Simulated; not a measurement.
# K2ZrS3: from a guess to a relaxed structure, part 2 of 4

The task: take a trial cell of K2ZrS3 to zero force and stress.

DFT PBE, scalar-relativistic, plane waves, PAW. Earlier steps stand in the parts before.

**3. A loose first relaxation**

The input, input.yaml:

```yaml
crystal:
  lattice:
    - [6.86188933, 0.0, 0.0]
    - [-3.43094467, 5.94257048, 0.0]
    - [0.0, 0.0, 3.78380692]
  atoms:
    - { symbol: K, position: [0.33333333, 0.66666667, 0.0] }
    - { symbol: K, position: [0.66666667, 0.33333333, 0.0] }
    - { symbol: Zr, position: [0.0, 0.0, 0.0] }
    - { symbol: S, position: [0.5, 0.0, 0.5] }
    - { symbol: S, position: [0.5, 0.5, 0.5] }
    - { symbol: S, position: [0.0, 0.5, 0.5] }
basis:
  ecutwfc: 420
kpoints:
  mp_grid: { grid: [3, 3, 4] }
hamiltonian:
  xc: pbe
scf:
  occupations: { method: gaussian, width: 0.1 }
  lower_state_search: "off"
output:
  forces: true
  stress: true
  eigenvalues: true
relax:
  adjacent_minimum: "off"
  f_tol: 0.04
  max_steps: 70
  cell: { stress_tol: 0.4 }
```

On the command line:

```bash
$ dft run input.yaml --threads 1 --pin off --max-ram 2048MiB --backend cpu --events-out ev --progress --plain --runs-dir out
```

Output:

```text
Warning: RAYON_NUM_THREADS=1 ignored (pool sized by the plan → 1); use --threads N
Engine: dft, aarch64-unknown-linux-gnu
Pseudopotentials: kind: paw
Pseudopotential: K, paw, valence charge 9, recommended cutoff 420 eV (normal), K.paw
Pseudopotential: Zr, paw, valence charge 12, recommended cutoff 420 eV (normal), Zr.paw
Pseudopotential: S, paw, valence charge 6, recommended cutoff 420 eV (normal), S.paw
Functional definition: PBE
  parameter kappa = 0.804
  parameter beta = 0.06672455060314922
  exchange = pbe_x(kappa = kappa, mu = beta*pi^2/3)
  correlation = pbe_c(beta = beta)
Crystal: 6 atoms, lattice volume = 154.293 Å³
Basis set: ecut = 420 eV, 3001 PW (Γ), exchange–correlation on 96×96×54 points (8 copies of the dense FFT grid, shifted against one another)
Bands: 30, of which v1, the nominal top of the filled ones, is band 24 counted from 1 (23 counted from 0)
Symmetry: 24 space group operations
Space group: P6/mmm (ITA 191), of the structure as read, at distance tolerance 5.4e-5 Å
k-points: 9 of 36
Non-local potential: K, projectors of the file, l = 0: 3, l = 1: 2, l = 2: 2
Non-local potential: Zr, projectors of the file, l = 0: 3, l = 1: 2, l = 2: 2, l = 3: 2
Non-local potential: S, projectors of the file, l = 0: 2, l = 1: 2, l = 2: 2
PAW form: soft (Blöchl's): semilocal exchange-correlation on the pseudo side does not see the compensation charge
PAW one-centre angular grid: K, 110 points (default); XC on 64 Gauss nodes
PAW one-centre angular grid: Zr, 590 points (default); XC on 64 Gauss nodes
PAW one-centre angular grid: S, 110 points (default); XC on 64 Gauss nodes
Initial density: superposition of atomic densities (neutral atoms: chi_scale 0, normalization atom), corrected by the library's trained network
Initial wavefunctions: pseudopotential atomic-orbital guess
Functional: x = pbe(κ = 0.804, μ = 0.2195149727645171), c = pbe(β = 0.06672455060314922)
SCF iter   1: F=—  HF=-9961.261043 eV  |F-HF|=—  |Δ(HF+E_count)|=         —  Δρ=1.23e-2  dr2=1.15e0  ethr=1.77e-3  ⟨swp⟩=6.6  Hψ=1206  notcnv=0
preconditioner: auto → Kerker (q_TF=auto, 2.246 Å⁻¹)  [metal: Δε(μ)=0.037 eV  Ē_g=7.250 eV  σ=0.100 eV  W_gap=0.20  n_scr=32 (ndim 8)  ℏωp=17.9 eV  f_vac=0.000  D(μ)=13.71/eV (n_scr^D=166)]
SCF iter   2: F=—  HF=-9961.226781 eV  |F-HF|=—  |Δ(HF+E_count)|=   3.43e-2  Δρ=4.28e-3  dr2=1.11e-1  ethr=1.77e-3  ⟨swp⟩=1.0  Hψ=342  notcnv=0
SCF iter   3: F=—  HF=-9961.221868 eV  |F-HF|=—  |Δ(HF+E_count)|=   4.91e-3  Δρ=1.71e-3  dr2=1.71e-2  ethr=2.32e-4  ⟨swp⟩=1.0  Hψ=269  notcnv=0
SCF iter   4: F=—  HF=-9961.221474 eV  |F-HF|=—  |Δ(HF+E_count)|=   3.94e-4  Δρ=6.55e-4  dr2=7.55e-4  ethr=3.57e-5  ⟨swp⟩=1.0  Hψ=269  notcnv=0
SCF iter   5: F=—  HF=-9961.221547 eV  |F-HF|=—  |Δ(HF+E_count)|=   7.31e-5  Δρ=1.51e-4  dr2=7.85e-5  ethr=1.57e-6  ⟨swp⟩=2.3  Hψ=417  notcnv=0
SCF iter   6: F=—  HF=-9961.221333 eV  |F-HF|=—  |Δ(HF+E_count)|=   2.14e-4  Δρ=5.00e-5  dr2=9.73e-6  ethr=1.63e-7  ⟨swp⟩=2.8  Hψ=471  notcnv=0
SCF iter   7: F=—  HF=-9961.221334 eV  |F-HF|=—  |Δ(HF+E_count)|=   9.42e-7  Δρ=1.31e-5  dr2=6.10e-7  ethr=2.03e-8  ⟨swp⟩=1.0  Hψ=269  notcnv=0
SCF iter   8: F=-9961.221334 eV  HF=-9961.221334 eV  |F-HF|=1.12e-8  |Δ(HF+E_count)|=   1.23e-7  Δρ=3.31e-6  dr2=3.07e-8  ethr=2.08e-10  ⟨swp⟩=4.4  Hψ=927  notcnv=0
SCF 1 converged in 8 iterations: F = -9961.221334 eV  dr2 = 3.07e-8
relax step   1: F+E_penalty+E_count = -9961.22133421 eV  Δ(F+E_penalty+E_count) = +0.000e0 eV  max|allowed force component| = 8.288e-18 eV/Å  Δτ_max = 0.0000 Å  P = +5.202 GPa  Ω = 154.293 Å³  (8 SCF iters, dr2 threshold 1.00e-7 eV, accepted)
Crystal: 6 atoms, lattice volume = 162.805 Å³
Basis set: ecut = 420 eV, 3145 PW (Γ), exchange–correlation on 96×96×54 points (8 copies of the dense FFT grid, shifted against one another)
Initial density: handed on by an earlier stage of this run
Initial wavefunctions: those handed on with the density
iter 1 solved again at ethr=3.03e-3 eV; its pass at ethr=3.10e-3 eV (dr2=1.46e0 eV) is discarded
SCF iter   1: F=—  HF=-9961.722197 eV  |F-HF|=—  |Δ(HF+E_count)|=         —  Δρ=1.60e-2  dr2=1.46e0  ethr=3.03e-3  ⟨swp⟩=1.0  Hψ=1354  notcnv=0
preconditioner: auto → Kerker (q_TF=auto, 2.226 Å⁻¹)  [metal: Δε(μ)=0.032 eV  Ē_g=6.929 eV  σ=0.100 eV  W_gap=0.18  n_scr=32 (ndim 8)  ℏωp=17.5 eV  f_vac=0.000  D(μ)=17.41/eV (n_scr^D=232)]
SCF iter   2: F=—  HF=-9961.664660 eV  |F-HF|=—  |Δ(HF+E_count)|=   5.75e-2  Δρ=7.08e-3  dr2=2.83e-1  ethr=3.03e-3  ⟨swp⟩=1.0  Hψ=270  notcnv=0
SCF iter   3: F=—  HF=-9961.655559 eV  |F-HF|=—  |Δ(HF+E_count)|=   9.10e-3  Δρ=2.83e-3  dr2=1.82e-2  ethr=5.90e-4  ⟨swp⟩=1.0  Hψ=270  notcnv=0
SCF iter   4: F=—  HF=-9961.653968 eV  |F-HF|=—  |Δ(HF+E_count)|=   1.59e-3  Δρ=1.02e-3  dr2=1.80e-3  ethr=3.79e-5  ⟨swp⟩=1.0  Hψ=278  notcnv=0
SCF iter   5: F=—  HF=-9961.654503 eV  |F-HF|=—  |Δ(HF+E_count)|=   5.35e-4  Δρ=5.39e-4  dr2=8.42e-4  ethr=3.75e-6  ⟨swp⟩=2.0  Hψ=457  notcnv=0
SCF iter   6: F=—  HF=-9961.654499 eV  |F-HF|=—  |Δ(HF+E_count)|=   4.12e-6  Δρ=2.67e-4  dr2=3.47e-4  ethr=1.75e-6  ⟨swp⟩=1.0  Hψ=270  notcnv=0
SCF iter   7: F=—  HF=-9961.654283 eV  |F-HF|=—  |Δ(HF+E_count)|=   2.16e-4  Δρ=1.00e-4  dr2=4.62e-5  ethr=7.23e-7  ⟨swp⟩=1.0  Hψ=270  notcnv=0
SCF iter   8: F=—  HF=-9961.654281 eV  |F-HF|=—  |Δ(HF+E_count)|=   2.01e-6  Δρ=1.21e-5  dr2=6.89e-7  ethr=9.63e-8  ⟨swp⟩=1.0  Hψ=270  notcnv=0
SCF iter   9: F=-9961.654281 eV  HF=-9961.654281 eV  |F-HF|=2.75e-8  |Δ(HF+E_count)|=   5.44e-9  Δρ=2.42e-6  dr2=3.82e-8  ethr=1.25e-9  ⟨swp⟩=3.9  Hψ=785  notcnv=0
SCF 2 converged in 9 iterations: F = -9961.654281 eV  dr2 = 3.82e-8
relax step   2: F+E_penalty+E_count = -9961.65428102 eV  Δ(F+E_penalty+E_count) = -4.329e-1 eV  max|allowed force component| = 7.903e-18 eV/Å  Δτ_max = 0.0000 Å  P = +2.232 GPa  Ω = 162.805 Å³  energy of the carried Pulay correction = -2.003e-4 eV  (9 SCF iters, dr2 threshold 6.00e-7 eV, accepted)
Crystal: 6 atoms, lattice volume = 167.064 Å³
Basis set: ecut = 420 eV, 3253 PW (Γ), exchange–correlation on 96×96×54 points (8 copies of the dense FFT grid, shifted against one another)
SCF iter   1: F=—  HF=-9961.984083 eV  |F-HF|=—  |Δ(HF+E_count)|=         —  Δρ=1.68e-2  dr2=1.59e0  ethr=3.10e-3  ⟨swp⟩=6.7  Hψ=1007  notcnv=0
preconditioner: auto → Kerker (q_TF=auto, 2.216 Å⁻¹)  [metal: Δε(μ)=0.025 eV  Ē_g=7.030 eV  σ=0.100 eV  W_gap=0.14  n_scr=32 (ndim 8)  ℏωp=17.2 eV  f_vac=0.000  D(μ)=16.56/eV (n_scr^D=226)]
SCF iter   2: F=—  HF=-9961.917218 eV  |F-HF|=—  |Δ(HF+E_count)|=   6.69e-2  Δρ=7.71e-3  dr2=2.93e-1  ethr=3.10e-3  ⟨swp⟩=1.0  Hψ=342  notcnv=0
SCF iter   3: F=—  HF=-9961.906220 eV  |F-HF|=—  |Δ(HF+E_count)|=   1.10e-2  Δρ=3.16e-3  dr2=2.48e-2  ethr=6.10e-4  ⟨swp⟩=1.0  Hψ=270  notcnv=0
SCF iter   4: F=—  HF=-9961.904359 eV  |F-HF|=—  |Δ(HF+E_count)|=   1.86e-3  Δρ=1.20e-3  dr2=2.86e-3  ethr=5.17e-5  ⟨swp⟩=1.0  Hψ=270  notcnv=0
SCF iter   5: F=—  HF=-9961.905055 eV  |F-HF|=—  |Δ(HF+E_count)|=   6.96e-4  Δρ=1.06e-3  dr2=5.30e-3  ethr=5.95e-6  ⟨swp⟩=2.0  Hψ=350  notcnv=0
SCF iter   6: F=—  HF=-9961.904875 eV  |F-HF|=—  |Δ(HF+E_count)|=   1.80e-4  Δρ=2.79e-4  dr2=2.76e-4  ethr=5.95e-6  ⟨swp⟩=1.0  Hψ=270  notcnv=0
SCF iter   7: F=—  HF=-9961.904796 eV  |F-HF|=—  |Δ(HF+E_count)|=   7.96e-5  Δρ=8.14e-5  dr2=3.48e-5  ethr=5.75e-7  ⟨swp⟩=1.0  Hψ=270  notcnv=0
SCF iter   8: F=—  HF=-9961.904795 eV  |F-HF|=—  |Δ(HF+E_count)|=   5.36e-7  Δρ=3.61e-5  dr2=6.98e-6  ethr=7.25e-8  ⟨swp⟩=1.0  Hψ=270  notcnv=0
SCF iter   9: F=-9961.904795 eV  HF=-9961.904795 eV  |F-HF|=3.95e-9  |Δ(HF+E_count)|=   1.53e-7  Δρ=4.12e-6  dr2=4.01e-8  ethr=1.25e-9  ⟨swp⟩=3.0  Hψ=919  notcnv=0
SCF 3 converged in 9 iterations: F = -9961.904795 eV  dr2 = 4.01e-8
relax step   3: F+E_penalty+E_count = -9961.90479511 eV  Δ(F+E_penalty+E_count) = -2.505e-1 eV  max|allowed force component| = 1.002e-17 eV/Å  Δτ_max = 0.0000 Å  P = +0.588 GPa  Ω = 167.064 Å³  energy of the carried Pulay correction = -2.875e-4 eV  (9 SCF iters, dr2 threshold 6.00e-7 eV, accepted)
Crystal: 6 atoms, lattice volume = 166.627 Å³
Basis set: ecut = 420 eV, 3279 PW (Γ), exchange–correlation on 96×96×54 points (8 copies of the dense FFT grid, shifted against one another)
iter 1 solved again at ethr=3.04e-3 eV; its pass at ethr=3.10e-3 eV (dr2=1.46e0 eV) is discarded
SCF iter   1: F=—  HF=-9962.158903 eV  |F-HF|=—  |Δ(HF+E_count)|=         —  Δρ=1.58e-2  dr2=1.46e0  ethr=3.04e-3  ⟨swp⟩=1.0  Hψ=1333  notcnv=0
preconditioner: auto → Kerker (q_TF=auto, 2.217 Å⁻¹)  [metal: Δε(μ)=0.027 eV  Ē_g=7.152 eV  σ=0.100 eV  W_gap=0.15  n_scr=32 (ndim 8)  ℏωp=17.3 eV  f_vac=0.000  D(μ)=15.14/eV (n_scr^D=178)]
SCF iter   2: F=—  HF=-9962.089110 eV  |F-HF|=—  |Δ(HF+E_count)|=   6.98e-2  Δρ=8.30e-3  dr2=3.72e-1  ethr=3.04e-3  ⟨swp⟩=1.0  Hψ=270  notcnv=0
SCF iter   3: F=—  HF=-9962.070617 eV  |F-HF|=—  |Δ(HF+E_count)|=   1.85e-2  Δρ=3.79e-3  dr2=2.87e-2  ethr=7.75e-4  ⟨swp⟩=1.1  Hψ=271  notcnv=0
SCF iter   4: F=—  HF=-9962.068014 eV  |F-HF|=—  |Δ(HF+E_count)|=   2.60e-3  Δρ=1.24e-3  dr2=2.80e-3  ethr=5.99e-5  ⟨swp⟩=1.0  Hψ=326  notcnv=0
SCF iter   5: F=—  HF=-9962.068806 eV  |F-HF|=—  |Δ(HF+E_count)|=   7.93e-4  Δρ=1.03e-3  dr2=3.82e-3  ethr=5.83e-6  ⟨swp⟩=2.1  Hψ=368  notcnv=0
SCF iter   6: F=—  HF=-9962.068612 eV  |F-HF|=—  |Δ(HF+E_count)|=   1.94e-4  Δρ=1.28e-4  dr2=7.25e-5  ethr=5.83e-6  ⟨swp⟩=1.0  Hψ=270  notcnv=0
SCF iter   7: F=—  HF=-9962.068606 eV  |F-HF|=—  |Δ(HF+E_count)|=   6.41e-6  Δρ=8.32e-5  dr2=2.75e-5  ethr=1.51e-7  ⟨swp⟩=2.0  Hψ=418  notcnv=0
SCF iter   8: F=—  HF=-9962.068605 eV  |F-HF|=—  |Δ(HF+E_count)|=   6.71e-7  Δρ=1.57e-5  dr2=8.64e-7  ethr=5.73e-8  ⟨swp⟩=1.1  Hψ=271  notcnv=0
SCF iter   9: F=-9962.068605 eV  HF=-9962.068605 eV  |F-HF|=3.93e-7  |Δ(HF+E_count)|=   2.26e-8  Δρ=9.45e-6  dr2=4.54e-7  ethr=1.25e-9  ⟨swp⟩=3.8  Hψ=782  notcnv=0
SCF 4 converged in 9 iterations: F = -9962.068605 eV  dr2 = 4.54e-7
relax step   4: F+E_penalty+E_count = -9962.06860455 eV  Δ(F+E_penalty+E_count) = -1.638e-1 eV  max|allowed force component| = 5.011e-18 eV/Å  Δτ_max = 0.0000 Å  P = -0.237 GPa  Ω = 166.627 Å³  energy of the carried Pulay correction = -2.602e-4 eV  (9 SCF iters, dr2 threshold 6.00e-7 eV, accepted)
Crystal: 6 atoms, lattice volume = 161.223 Å³
Basis set: ecut = 420 eV, 3147 PW (Γ), exchange–correlation on 96×96×54 points (8 copies of the dense FFT grid, shifted against one another)
SCF iter   1: F=—  HF=-9962.266732 eV  |F-HF|=—  |Δ(HF+E_count)|=         —  Δρ=1.71e-2  dr2=1.70e0  ethr=3.10e-3  ⟨swp⟩=7.7  Hψ=1208  notcnv=0
preconditioner: auto → Kerker (q_TF=auto, 2.229 Å⁻¹)  [metal: Δε(μ)=0.019 eV  Ē_g=7.468 eV  σ=0.100 eV  W_gap=0.10  n_scr=26 (ndim 8)  ℏωp=17.5 eV  f_vac=0.000  D(μ)=13.03/eV (n_scr^D=148)]
SCF iter   2: F=—  HF=-9962.179333 eV  |F-HF|=—  |Δ(HF+E_count)|=   8.74e-2  Δρ=7.45e-3  dr2=2.93e-1  ethr=3.10e-3  ⟨swp⟩=1.0  Hψ=342  notcnv=0
SCF iter   3: F=—  HF=-9962.161031 eV  |F-HF|=—  |Δ(HF+E_count)|=   1.83e-2  Δρ=3.21e-3  dr2=4.22e-2  ethr=6.11e-4  ⟨swp⟩=1.0  Hψ=269  notcnv=0  defer=1
SCF iter   4: F=—  HF=-9962.157881 eV  |F-HF|=—  |Δ(HF+E_count)|=   3.15e-3  Δρ=1.06e-3  dr2=3.60e-3  ethr=8.80e-5  ⟨swp⟩=1.0  Hψ=269  notcnv=0  defer=1
SCF iter   5: F=—  HF=-9962.158108 eV  |F-HF|=—  |Δ(HF+E_count)|=   2.26e-4  Δρ=4.77e-4  dr2=1.35e-3  ethr=7.50e-6  ⟨swp⟩=1.9  Hψ=279  notcnv=0  defer=1
SCF iter   6: F=—  HF=-9962.158067 eV  |F-HF|=—  |Δ(HF+E_count)|=   4.10e-5  Δρ=1.07e-4  dr2=5.43e-5  ethr=2.81e-6  ⟨swp⟩=1.0  Hψ=269  notcnv=0  defer=1
SCF iter   7: F=—  HF=-9962.157730 eV  |F-HF|=—  |Δ(HF+E_count)|=   3.37e-4  Δρ=3.79e-5  dr2=3.22e-6  ethr=1.13e-7  ⟨swp⟩=1.7  Hψ=295  notcnv=0  defer=1
SCF iter   8: F=—  HF=-9962.157730 eV  |F-HF|=—  |Δ(HF+E_count)|=   2.17e-7  Δρ=1.57e-5  dr2=1.29e-6  ethr=1.25e-9  ⟨swp⟩=5.3  Hψ=1010  notcnv=0
SCF iter   9: F=-9962.157729 eV  HF=-9962.157729 eV  |F-HF|=1.00e-7  |Δ(HF+E_count)|=   8.01e-8  Δρ=5.44e-6  dr2=1.29e-7  ethr=1.25e-9  ⟨swp⟩=3.2  Hψ=763  notcnv=0
SCF 5 converged in 9 iterations: F = -9962.157729 eV  dr2 = 1.29e-7
relax step   5: F+E_penalty+E_count = -9962.15772937 eV  Δ(F+E_penalty+E_count) = -8.912e-2 eV  max|allowed force component| = 1.581e-17 eV/Å  Δτ_max = 0.0000 Å  P = -0.355 GPa  Ω = 161.223 Å³  energy of the carried Pulay correction = -1.109e-4 eV  (9 SCF iters, dr2 threshold 6.00e-7 eV, accepted)
Basis set: ecut = 420 eV, 3147 PW (Γ), exchange–correlation on 90×90×64 points (8 copies of the dense FFT grid, shifted against one another)
Initial wavefunctions: pseudopotential atomic-orbital guess (no wavefunctions were taken with the density)
iter 1 solved again at ethr=1.13e-7 eV; its pass at ethr=3.10e-3 eV (dr2=5.41e-5 eV) is discarded
SCF iter   1: F=—  HF=-9962.166238 eV  |F-HF|=—  |Δ(HF+E_count)|=         —  Δρ=3.14e-4  dr2=2.12e-5  ethr=1.13e-7  ⟨swp⟩=3.0  Hψ=2027  notcnv=0
preconditioner: auto → Kerker (q_TF=auto, 2.229 Å⁻¹)  [metal: Δε(μ)=0.037 eV  Ē_g=7.557 eV  σ=0.100 eV  W_gap=0.21  n_scr=26 (ndim 8)  ℏωp=17.5 eV  f_vac=0.000  D(μ)=11.36/eV (n_scr^D=124)]
SCF iter   2: F=—  HF=-9962.166453 eV  |F-HF|=—  |Δ(HF+E_count)|=   2.15e-4  Δρ=1.65e-4  dr2=5.56e-6  ethr=4.41e-8  ⟨swp⟩=2.2  Hψ=468  notcnv=0
SCF iter   3: F=—  HF=-9962.166474 eV  |F-HF|=—  |Δ(HF+E_count)|=   2.10e-5  Δρ=9.56e-6  dr2=9.98e-8  ethr=1.16e-8  ⟨swp⟩=2.0  Hψ=473  notcnv=0
SCF iter   4: F=—  HF=-9962.166475 eV  |F-HF|=—  |Δ(HF+E_count)|=   3.66e-7  Δρ=3.91e-6  dr2=1.46e-8  ethr=2.08e-10  ⟨swp⟩=2.1  Hψ=483  notcnv=0
SCF iter   5: F=—  HF=-9962.166475 eV  |F-HF|=—  |Δ(HF+E_count)|=  2.73e-11  Δρ=1.58e-6  dr2=5.42e-9  ethr=3.04e-11  ⟨swp⟩=2.0  Hψ=326  notcnv=0
SCF iter   6: F=-9962.166475 eV  HF=-9962.166475 eV  |F-HF|=1.46e-11  |Δ(HF+E_count)|=  5.95e-10  Δρ=5.70e-7  dr2=8.29e-10  ethr=8.00e-12  ⟨swp⟩=3.3  Hψ=751  notcnv=0
SCF 6 converged in 6 iterations: F = -9962.166475 eV  dr2 = 8.29e-10
relax step   6: F+E_penalty+E_count = -9962.16647450 eV  Δ(F+E_penalty+E_count) = -8.745e-3 eV  max|allowed force component| = 1.272e-17 eV/Å  Δτ_max = 0.0000 Å  P = -0.268 GPa  Ω = 161.223 Å³  stress off target by 3.78e-1 GPa  SCF on the basis re-selected at this cell (its energy is not comparable with the rows above)  (6 SCF iters)
basis re-selected at this cell: Δ(F+E_penalty+E_count) = -8.745e-3 eV, ΔP = +0.087 GPa vs the last step (what re-selecting the basis moved, of the pressure what is left beyond the Pulay correction that the steps carried, after the strain that the cell walked since its last selection, with what the two solves' SCF thresholds leave and, on support functions, any second-order correction that the steps lacked; it is no measure of the basis error at this ecutwfc). The dense FFT grid was sized anew with the basis: this SCF ran on 45×45×32 points, the steps before it on 48×48×27, so part of this shift can come from that change (see relax.cell in the input reference). This SCF's stress stands 3.78e-1 GPa from its target on what of the cell is left free (relax.cell.stress_tol is 4.00e-1 GPa) and its largest allowed force component is 1.27e-17 eV/Å (relax.f_tol is 4.00e-2 eV/Å): within both
SCF converged after 6 iterations
Free energy (F): -9962.166475 eV
Harris-Foulkes:  -9962.166475 eV  (|F-HF|=1.46e-11)
Internal energy: -9962.109665 eV  (E = F + TS)
E sigma→0 (E₀):  -9962.138070 eV
Entropy (-TS):   -0.056810 eV (-9.468 meV/atom)
Fermi energy:    5.764008 eV
--- Per-component energies (eV) ---
  E_band       = -366.599146
  E_kinetic    = 1151.910295
  E_local      = -2292.746403  (includes V_loc(G=0)·N_el)
  E_nonlocal   = 195.599732
  E_hartree    = 753.290184
  E_xc         = -716.487131
  E_vxc        = -773.914021  (∫ρ·V_xc dr)
  E_paw        = -6319.293865  (= ΣΔE_a)
  E_vpaw       = -154.029236  (= ΣTr[D̂ρ^β])
  E_aug_tail   = 0.000023  (compensation charges beyond the density's cutoff)
  E_ewald      = -2734.382501
  E_smearing   = -0.056810  (= −TS)
  E_closure    = -0.000000  (closes the sum)
  Σ components = -9962.166475   (vs F -9962.166475, Δ=0.00e0)
--- Forces (eV/Å), atoms counted from 1 ---
  atom   1  K      0.00000000     0.00000000    -0.00000000
  atom   2  K     -0.00000000    -0.00000000     0.00000000
  atom   3  Zr     0.00000000     0.00000000     0.00000000
  atom   4  S     -0.00000000     0.00000000     0.00000000
  atom   5  S     -0.00000000     0.00000000     0.00000000
  atom   6  S     -0.00000000    -0.00000000     0.00000000
  max |Σ_I F_I| component: 1.37e-28 eV/Å
--- Stress (GPa, compression-positive) ---
       -0.378460       0.000000       0.000000
       -0.000000      -0.378460       0.000000
        0.000000       0.000000      -0.045791
  P = ⅓ Tr σ = -0.2676 GPa (-2.676 kbar)
--- Band table (eV; the first three rows and the last of 9) ---
  k-point 0: bands = ["-45.1073", "-23.2176", "-23.1655", "-23.0967", "-23.0967", "-22.9603", "-7.3455", "-7.3455", "-6.8524", "-6.7646", "-6.7646", "-6.6942", "-6.6068", "-4.9159", "-4.9159", "1.7227", "2.7953", "2.7953", "4.1501", "4.1921", "4.1921", "4.7331", "5.3743", "5.8414", "5.8414", "5.8652", "6.1652", "6.1652", "6.4421", "6.4421"]
  k-point 1: bands = ["-45.1071", "-23.2141", "-23.1633", "-23.0964", "-23.0964", "-22.9648", "-7.6429", "-7.2113", "-7.2113", "-6.7854", "-6.7534", "-6.7534", "-5.6252", "-5.1390", "-5.1390", "2.1121", "2.7002", "2.7002", "3.0214", "4.1743", "4.1743", "5.6341", "5.9060", "5.9860", "6.0366", "6.0366", "6.2081", "6.2081", "6.5195", "6.5195"]
  k-point 2: bands = ["-45.1070", "-23.2106", "-23.1611", "-23.0961", "-23.0961", "-22.9693", "-7.9808", "-7.0453", "-7.0453", "-6.8729", "-6.7420", "-6.7420", "-5.3909", "-5.3909", "-5.0720", "2.3116", "2.5371", "2.6072", "2.6072", "4.1626", "4.1626", "5.9479", "6.1083", "6.1083", "6.2258", "6.2258", "6.2818", "6.9011", "6.9011", "7.6552"]
  k-point 8: bands = ["-45.1070", "-23.1950", "-23.1950", "-23.0869", "-23.0869", "-22.9692", "-7.5097", "-7.5097", "-7.0893", "-6.8961", "-6.8961", "-6.7003", "-5.4212", "-5.1716", "-5.1716", "3.0915", "3.3385", "3.3385", "3.4112", "3.4112", "4.1688", "4.7243", "4.7243", "5.4162", "5.6754", "5.8413", "5.8413", "6.3344", "6.3344", "7.0065"]
--- Relaxed structure (5 steps of the walk, 5 accepted, 1 SCFs on fresh bases) ---
  F+E_penalty+E_count = -9962.16647450 eV   max|allowed force component| = 1.272e-17 eV/Å   (the final SCF, on the basis selected at the relaxed cell)
  cell:  # Å, volume = 161.2235 Å³
    - [6.414407096649362, 2.6984986323709623e-9, 0.0]
    - [-3.207203550661649, 5.555039494564284, 0.0]
    - [0.0, 0.0, 4.524646010988676]
  atoms:
    - { symbol: K, position: [0.33333333333333326, 0.6666666666666666, 0.0] }
    - { symbol: K, position: [0.6666666666666666, 0.33333333333333337, 0.0] }
    - { symbol: Zr, position: [1.8429479355398e-35, 1.296361533494955e-34, 0.0] }
    - { symbol: S, position: [0.5, 0.0, 0.5000000000000001] }
    - { symbol: S, position: [0.5, 0.5, 0.5000000000000001] }
    - { symbol: S, position: [0.0, 0.5, 0.5000000000000001] }
```

Run time: 20 s. Hardware: 1 thread of Arm Neoverse V1, shared host; peak memory 0.41 GiB.

Relaxation path:

```csv
step,E - E(step 1) (eV/cell),largest force component (eV/Å),pressure (GPa),volume (Å³)
1,0.0000,0.0000,5.20,154.29
2,-0.4329,0.0000,2.23,162.81
3,-0.6835,0.0000,0.59,167.06
4,-0.8473,0.0000,-0.24,166.63
5,-0.9364,0.0000,-0.35,161.22
6,-0.9451,0.0000,-0.27,161.22
```

Step 1 is the start. Step 6 repeats the geometry before it on a plane-wave basis chosen anew for that cell, so its energy need not be comparable with the rows above.

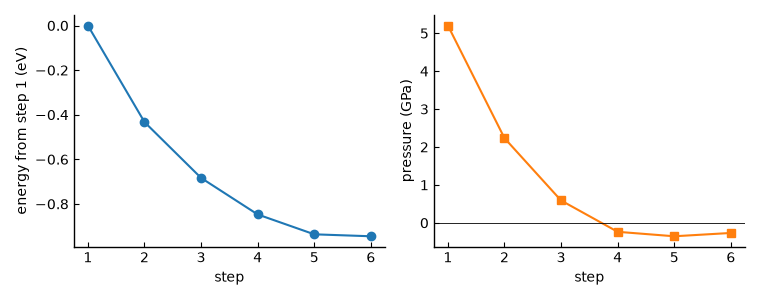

Energy and pressure along the relaxation.

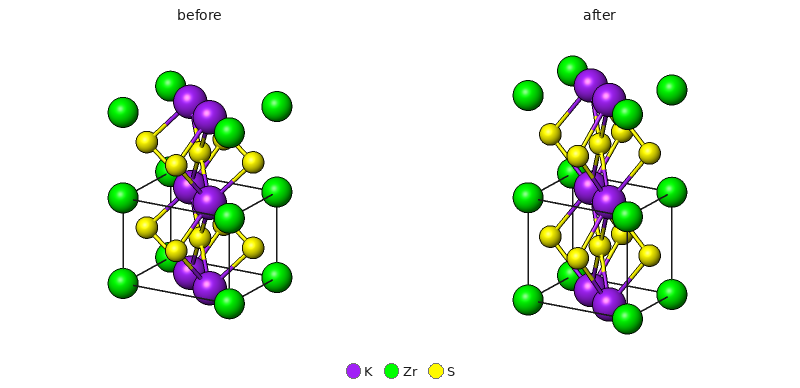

The structure before (left) and after (right) the relaxation, drawn at the same scale.

|  | before | after | change |
| --- | --- | --- | --- |
| a (Å) | 6.862 | 6.414 | -6.5 % |
| b (Å) | 6.862 | 6.414 | -6.5 % |
| c (Å) | 3.784 | 4.525 | +19.6 % |
| volume (Å³/atom) | 25.72 | 26.87 | +4.5 % |
| shortest distance (Å) | 2.739 | 2.923 | +6.7 % |
| space group (0.01 Å) | P6/mmm | P6/mmm | same |

Forces and stress were held to the start's 24 operations: a distortion of lower symmetry was not tested.

[end of part 2 of 4]
